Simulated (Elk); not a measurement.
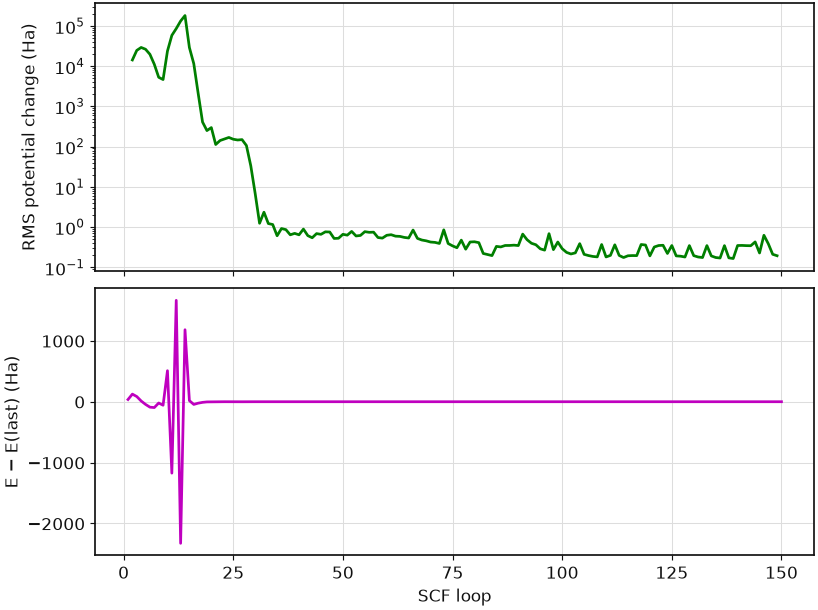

The plot shows the SCF loops of a calculation: RMS potential change, total energy less its last value. The target for the potential change is 10⁻⁶ Ha, and the program also tests an averaged energy change.

CsI (Fm-3m, 2 atoms in the cell); DFT, TB-mBJ exchange potential with LDA correlation, all-electron APW+lo, Dirac cores, scalar-relativistic bands (Elk 11.2.3, patched build); R·Gmax 8, smearing of 0.014 eV, 6×6×6 k-mesh.

How did this run end?

Answer. It did not converge: it stopped after 150 loops. After 1 sharp jump up on the way, the potential change stalls around 0.4 from about step 35 on.

Read the potential change at the first and at the last step drawn.

Answer. It starts near 10⁴ and ends near 0.2 Ha.

Cost: the Elk run behind this (2 atoms in its input) lasted 6.3 min of wall time on one thread (processor not recorded).
